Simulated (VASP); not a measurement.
## BaTiO3: structure and properties in VASP

Wanted: the relaxed cell of BaTiO3 and its properties. The steps: full relaxation (PBEsol), second relaxation, single point with fields (PBEsol), band structure (PBEsol), total and projected DOS (PBEsol), vibrations at Γ (PBEsol), volume scan with PBEsol and fit for PBEsol. Left out of this account: 1 further run (relaxation: it shows nothing beyond the runs told). The start is a cell from a database of measured crystal structures.

Calculated with VASP 6.6.1; PBEsol; plane waves and PAW (Ba_sv, Ti_sv, O).

## (1) Set-up

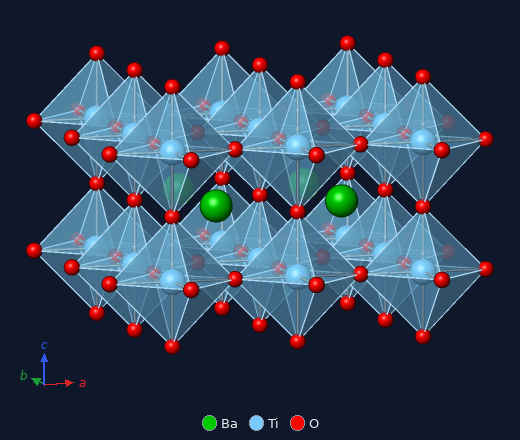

Start, viewed slightly off an axis; barium green, titanium blue, oxygen red. 2×2×1 cells are drawn. Some periodic images of atoms are drawn too.

As a file:

```xyz
5
Lattice="4.0060 0.0000 0.0000 0.0000 4.0060 0.0000 0.0000 0.0000 4.0060" Properties=species:S:1:pos:R:3 pbc="T T T"
Ba    2.0030    2.0030    2.0030
Ti    0.0000    0.0000    0.0000
O     2.0030    0.0000    0.0000
O     0.0000    2.0030    0.0000
O     0.0000    0.0000    2.0030
```

## (2) Full relaxation (PBEsol)

Properties are meant for the cell that this level of theory prefers, so cell and atoms are relaxed first (ISIF = 3) until forces and stress are small; EDIFFG sets the threshold. PBEsol restores the gradient expansion of exchange and is tuned for the cells of solids.

INCAR reads:

```
SYSTEM = BaTiO3
PREC = Accurate
ENCUT = 520
EDIFF = 1E-06
NELM = 100
ISMEAR = 0
SIGMA = 0.05
LREAL = .FALSE.
ALGO = Normal
GGA = PS
NBANDS = 26
LASPH = .TRUE.
LORBIT = 11
LWAVE = .FALSE.
LCHARG = .FALSE.
KPAR = 4
IBRION = 2
NSW = 60
ISIF = 3
EDIFFG = -0.01
```

POSCAR reads:

```
BaTiO3
1.0
    4.0060000000      0.0000000000      0.0000000000
    0.0000000000      4.0060000000      0.0000000000
    0.0000000000      0.0000000000      4.0060000000
Ba Ti O
1 1 3
Direct
    0.5000000000      0.5000000000      0.5000000000
    0.0000000000      0.0000000000      0.0000000000
    0.5000000000      0.0000000000      0.0000000000
    0.0000000000      0.5000000000      0.0000000000
    0.0000000000      0.0000000000      0.5000000000
```

KPOINTS reads:

```
Automatic mesh
0
Gamma
5 5 5
0 0 0
```

PAW data sets: Ba_sv, Ti_sv and O (PBE family, release 64).

Run with:

```
mpirun -np 4 vasp_std
```

The program printed:

```text
[banner, memory and clock lines left out]
running    4 mpi-ranks, on    1 nodes
 distrk:  each k-point on    1 cores,    4 groups
 distr:  one band on    1 cores,    1 groups

 POSCAR found type information on POSCAR BaTiO
 POSCAR found :  3 types and       5 ions
|                                                                             |
|               ----> ADVICE to this user running VASP <----                  |
|                                                                             |
|     You enforced a specific xc type in the INCAR file but a different       |
|     [... a line on the potential file left out ...]
|     I HOPE YOU KNOW WHAT YOU ARE DOING!                                     |
|                                                                             |

 LDA part: xc-table for (Slater+PW92), standard interpolation
 POSCAR, INCAR and KPOINTS ok, starting setup
 FFT: planning ... GRIDC
 FFT: planning ... GRID_SOFT
 FFT: planning ... GRID
 WAVECAR not read
 entering main loop
       N       E                     dE             d eps       ncg     rms          rms(c)
DAV:   1     0.439877669846E+03    0.43988E+03   -0.20639E+04   520   0.163E+03
DAV:   2    -0.102614150544E+02   -0.45014E+03   -0.43661E+03   626   0.442E+02
DAV:   3    -0.503347917054E+02   -0.40073E+02   -0.39823E+02   618   0.139E+02
DAV:   4    -0.523019843182E+02   -0.19672E+01   -0.19645E+01   792   0.282E+01
DAV:   5    -0.523382906867E+02   -0.36306E-01   -0.36295E-01   702   0.349E+00    0.225E+01
DAV:   6    -0.422503666952E+02    0.10088E+02   -0.61656E+01   790   0.694E+01    0.992E+00
DAV:   7    -0.421302953334E+02    0.12007E+00   -0.93464E+00   642   0.219E+01    0.644E+00
DAV:   8    -0.419715253720E+02    0.15877E+00   -0.12775E+00   612   0.103E+01    0.236E+00
DAV:   9    -0.419850630416E+02   -0.13538E-01   -0.22537E-01   676   0.297E+00    0.116E+00
DAV:  10    -0.419754728099E+02    0.95902E-02   -0.89526E-02   668   0.248E+00    0.684E-01
DAV:  11    -0.419708428687E+02    0.46299E-02   -0.26902E-02   760   0.129E+00    0.123E-01
DAV:  12    -0.419706063411E+02    0.23653E-03   -0.19312E-03   634   0.411E-01    0.597E-02
DAV:  13    -0.419706416411E+02   -0.35300E-04   -0.41550E-04   728   0.174E-01    0.535E-02
DAV:  14    -0.419705865394E+02    0.55102E-04   -0.25458E-04   640   0.962E-02    0.164E-02
DAV:  15    -0.419705870771E+02   -0.53765E-06   -0.14482E-05   610   0.322E-02    0.458E-03
DAV:  16    -0.419705870495E+02    0.27613E-07   -0.18738E-06   414   0.110E-02
   1 F= -.41970587E+02 E0= -.41970587E+02  d E =-.419706E+02
 curvature:   0.00 expect dE= 0.000E+00 dE for cont linesearch  0.000E+00
 trial: gam= 0.00000 g(F)=  0.000E+00 g(S)=  0.359E-01 ort = 0.000E+00 (trialstep = 0.100E+01)
 search vector abs. value=  0.359E-01
 bond charge predicted
       N       E                     dE             d eps       ncg     rms          rms(c)
DAV:   1    -0.422481192609E+02   -0.27753E+00   -0.80340E+00   612   0.267E+01    0.445E+00
DAV:   2    -0.420022080702E+02    0.24591E+00   -0.84204E-01   604   0.807E+00    0.150E+00
DAV:   3    -0.419660411955E+02    0.36167E-01   -0.21594E-01   608   0.288E+00    0.309E-01
DAV:   4    -0.419678406340E+02   -0.17994E-02   -0.41485E-02   676   0.101E+00    0.344E-01
DAV:   5    -0.419683824665E+02   -0.54183E-03   -0.33030E-03   700   0.472E-01    0.205E-01
DAV:   6    -0.419699930594E+02   -0.16106E-02   -0.33352E-03   704   0.298E-01    0.117E-01
DAV:   7    -0.419704671405E+02   -0.47408E-03   -0.12531E-03   748   0.195E-01    0.212E-02
DAV:   8    -0.419704693018E+02   -0.21613E-05   -0.67362E-05   610   0.498E-02    0.169E-02
DAV:   9    -0.419704753216E+02   -0.60198E-05   -0.13412E-05   642   0.253E-02    0.418E-03
DAV:  10    -0.419704751052E+02    0.21641E-06   -0.15300E-06   426   0.746E-03
   2 F= -.41970475E+02 E0= -.41970475E+02  d E =0.111944E-03
 trial-energy change:    0.000112  1 .order    0.000774   -0.035872    0.037419
 step:   0.5030(harm=  0.4894)  dis= 0.00000  next Energy=   -41.979693 (dE=-0.911E-02)
 bond charge predicted
       N       E                     dE             d eps       ncg     rms          rms(c)
DAV:   1    -0.420476992388E+02   -0.77224E-01   -0.19758E+00   604   0.135E+01    0.221E+00
DAV:   2    -0.419880366892E+02    0.59663E-01   -0.21557E-01   616   0.419E+00    0.752E-01
DAV:   3    -0.419793811611E+02    0.86555E-02   -0.58645E-02   550   0.140E+00    0.241E-01
DAV:   4    -0.419789695989E+02    0.41156E-03   -0.10800E-02   812   0.660E-01    0.158E-01
DAV:   5    -0.419793113556E+02   -0.34176E-03   -0.10796E-03   748   0.254E-01    0.983E-02
DAV:   6    -0.419796804998E+02   -0.36914E-03   -0.91961E-04   758   0.147E-01    0.701E-02
DAV:   7    -0.419797952673E+02   -0.11477E-03   -0.28100E-04   660   0.920E-02    0.129E-02
DAV:   8    -0.419797972940E+02   -0.20267E-05   -0.20748E-05   624   0.240E-02    0.135E-02
DAV:   9    -0.419797971386E+02    0.15545E-06   -0.40547E-06   550   0.149E-02
   3 F= -.41979797E+02 E0= -.41979797E+02  d E =-.921009E-02
 curvature:  -0.24 expect dE=-0.224E-08 dE for cont linesearch -0.224E-08
 trial: gam=-0.00050 g(F)=  0.174E-64 g(S)=  0.915E-08 ort = 0.181E-04 (trialstep = 0.901E+00)
 search vector abs. value=  0.100E-09
 reached required accuracy - stopping structural energy minimisation
```

Run time: 21 s. Hardware: 4 MPI ranks of AMD EPYC 7R43, shared host; peak memory 0.63 GiB.

The logs omit lines about the potential files and the build; timing stands in the text.

OUTCAR, selected parts (step 2):

```text
ion  position               nearest neighbor table
   1  0.500  0.500  0.500-   3 2.83   4 2.83   5 2.83   3 2.83   4 2.83   3 2.83   5 2.83   3 2.83
                             4 2.83   5 2.83   4 2.83   5 2.83   2 3.47   2 3.47   2 3.47   2 3.47
   2  0.000  0.000  0.000-   3 2.00   4 2.00   5 2.00   5 2.00   4 2.00   3 2.00   1 3.47   1 3.47
                             1 3.47   1 3.47   1 3.47   1 3.47   1 3.47   1 3.47
   3  0.500  0.000  0.000-   2 2.00   2 2.00   1 2.83   1 2.83   1 2.83   1 2.83
   4  0.000  0.500  0.000-   2 2.00   2 2.00   1 2.83   1 2.83   1 2.83   1 2.83
   5  0.000  0.000  0.500-   2 2.00   2 2.00   1 2.83   1 2.83   1 2.83   1 2.83

  LATTYP: Found a simple cubic cell.
 ALAT       =     4.0060000000

 Subroutine GETGRP returns: Found 48 space group operations
 (whereof 48 operations were pure point group operations)

The static configuration has the point symmetry O_h .

 Found     10 irreducible k-points:

   k-points           NKPTS =     10   k-points in BZ     NKDIM =     10   number of bands    NBANDS=     26

   dimension x,y,z NGX =    30 NGY =   30 NGZ =   30
   dimension x,y,z NGXF=    60 NGYF=   60 NGZF=   60

   ENCUT  =  520.0 eV  38.22 Ry    6.18 a.u.   7.45  7.45  7.45*2*pi/ulx,y,z

   NELECT =      40.0000    total number of electrons

 k-points in reciprocal lattice and weights: Automatic mesh
   0.00000000  0.00000000  0.00000000       0.008
   0.20000000  0.00000000  0.00000000       0.048
   0.40000000  0.00000000  0.00000000       0.048
   0.20000000  0.20000000  0.00000000       0.096
   0.40000000  0.20000000  0.00000000       0.192
   0.40000000  0.40000000  0.00000000       0.096
   0.20000000  0.20000000  0.20000000       0.064
   0.40000000  0.20000000  0.20000000       0.192
   0.40000000  0.40000000  0.20000000       0.192
   0.40000000  0.40000000  0.40000000       0.064

 average (electrostatic) potential at core
       1 -32.5944       2 -76.6428       3 -69.5809       4 -69.5809       5 -69.5809

 E-fermi :   4.0516

 k-point     1 :       0.0000    0.0000    0.0000
  band No.  band energies     occupation
    ...
     16       2.6660      2.00000
     17       2.6660      2.00000
     18       3.6667      2.00000
     19       3.6667      2.00000
     20       3.6667      2.00000
     21       5.5186      0.00000
     22       5.5186      0.00000
     23       5.5186      0.00000
     24       7.8226      0.00000
     25       7.8226      0.00000
    ...

 k-point     2 :       0.2000    0.0000    0.0000
  band No.  band energies     occupation
    ...
     16       2.2772      2.00000
     17       2.3218      2.00000
     18       2.8190      2.00000
     19       3.4144      2.00000
     20       3.4144      2.00000
     21       5.5762      0.00000
     22       6.2536      0.00000
     23       6.2536      0.00000
     24       7.8267      0.00000
     25       8.7401      0.00000
    ...

 k-point     3 :       0.4000    0.0000    0.0000
  band No.  band energies     occupation
    ...
     16       1.9122      2.00000
     17       1.9569      2.00000
     18       1.9569      2.00000
     19       3.1188      2.00000
     20       3.1188      2.00000
     21       5.6737      0.00000
     22       7.2015      0.00000
     23       7.2015      0.00000
     24       7.8313      0.00000
     25       9.7380      0.00000
    ...

  Total       -0.0005622     -0.0005622     -0.0005622     -0.0000000     -0.0000000      0.0000000
  in kB       -0.0142406     -0.0142406     -0.0142406     -0.0000000     -0.0000000      0.0000000
  external PRESSURE =      -0.0142406 kB  Pullay stress =       0.0000000 kB

  energy-cutoff  :      520.00
  volume of cell :       63.25
      direct lattice vectors                 reciprocal lattice vectors
     3.984357193 -0.000000000  0.000000000     0.250981514  0.000000000  0.000000000
    -0.000000000  3.984357193  0.000000000     0.000000000  0.250981514  0.000000000
    -0.000000000 -0.000000000  3.984357193    -0.000000000 -0.000000000  0.250981514

 POSITION                                       TOTAL-FORCE (eV/Angst)
 -----------------------------------------------------------------------------------
      1.99218      1.99218      1.99218         0.000000     -0.000000      0.000000
      0.00000      0.00000      0.00000        -0.000000      0.000000      0.000000
      1.99218     -0.00000      0.00000        -0.000000      0.000000      0.000000
     -0.00000      1.99218      0.00000        -0.000000      0.000000      0.000000
     -0.00000     -0.00000      1.99218        -0.000000     -0.000000      0.000000
 -----------------------------------------------------------------------------------
    total drift:                                0.000000     -0.000000      0.000000

  FREE ENERGIE OF THE ION-ELECTRON SYSTEM (eV)
  ---------------------------------------------------
  free  energy   TOTEN  =       -41.9797971386 eV

  energy  without entropy=      -41.9797971386  energy(sigma->0) =      -41.97979714

 reached required accuracy - stopping structural energy minimisation

 total charge
# of ion       s       p       d       tot
------------------------------------------
    1        2.004   5.636   0.347   7.987
    2        2.216   6.284   1.721  10.220
    3        1.559   3.453   0.000   5.012
    4        1.559   3.453   0.000   5.012
    5        1.559   3.453   0.000   5.012
--------------------------------------------------
tot          8.897  22.279   2.067  33.243

[... 3 further parts left out ...]
```

The gap is read on the k-mesh alone, so it is an upper bound where the band edges lie off the mesh. Harder data sets than Ba_sv exist (the GW ones), and pressures, volumes and forces can shift noticeably with them. The PAW data sets were made with PBE, which is usual practice but a small mismatch for other functionals. The run keeps the 48 symmetry operations of its start, so it cannot find a distortion of lower symmetry.

Relaxation path:

```csv
step,energy less that of the first step (eV),largest force (eV/Å),pressure (GPa),volume (Å³)
1,0.0000,0.0000,-2.77,64.29
2,0.0001,0.0000,2.99,62.24
3,-0.0092,0.0000,0.00,63.25
```

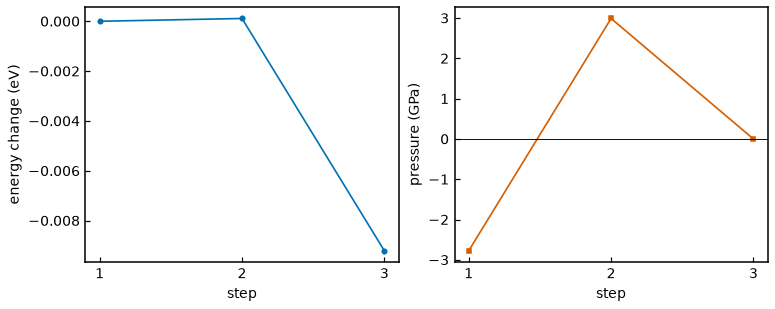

Energy and pressure along the relaxation.

```csv
"conventional cell, symmetrised",before,after,change
a (Å),4.006,3.984,-0.5 %
b (Å),4.006,3.984,-0.5 %
c (Å),4.006,3.984,-0.5 %
volume (Å³/atom),12.86,12.65,-1.6 %
```

Final coordinates:

```
Ba Ti O
1.0
     3.98436    0.00000    0.00000
     0.00000    3.98436    0.00000
     0.00000    0.00000    3.98436
Ba Ti O
1 1 3
Direct
  0.50000 0.50000 0.50000
  0.00000 0.00000 0.00000
  0.50000 0.00000 0.00000
  0.00000 0.50000 0.00000
  0.00000 0.00000 0.50000
```

A gap read on the k-mesh alone can miss the band edges.

Numbers from this step:

```
electrons                       : 40
bands                           : 26
irreducible k-points            : 10
symmetry operations             : 48
free energy (TOTEN)             : -41.98 eV
Fermi energy                    : 4.052 eV
pressure                        : -0.001424 GPa
metallic                        : no
valence top at k                : 0.4, 0.4, 0.4
conduction bottom at k          : 0, 0, 0
least direct gap at k           : 0, 0, 0
SCF cycles over all ionic steps : 35
gap on the k-mesh               : 1.841 eV
least direct gap on the k-mesh  : 1.852 eV
```

It ends with forces that vanish by symmetry and a pressure of 0.00 GPa. The volume lies -1.6 % from that of the database's start, which holds the thermal and zero-point expansion of its experiment.

[end of part 1 of 6]

[Lines on the potential files, build, host, timing and source positions are cut from VASP's logs without a mark.]

[Logs are printed without paths, hosts, clocks, repeated set-up lines and the standing remarks that a program may print on its own settings, such as how far it seeks lower states.]

[Hosts, paths, dates, database ids (printed as entryN), source tags and the programs' standing remarks are cut or masked in the printed files.]

[A measured line is paired with the nearest computed mode of its activity, which favours agreement.]

[In band tables of VASP the shares of atoms and orbitals are scaled to a sum of 1 inside the atoms' spheres.]
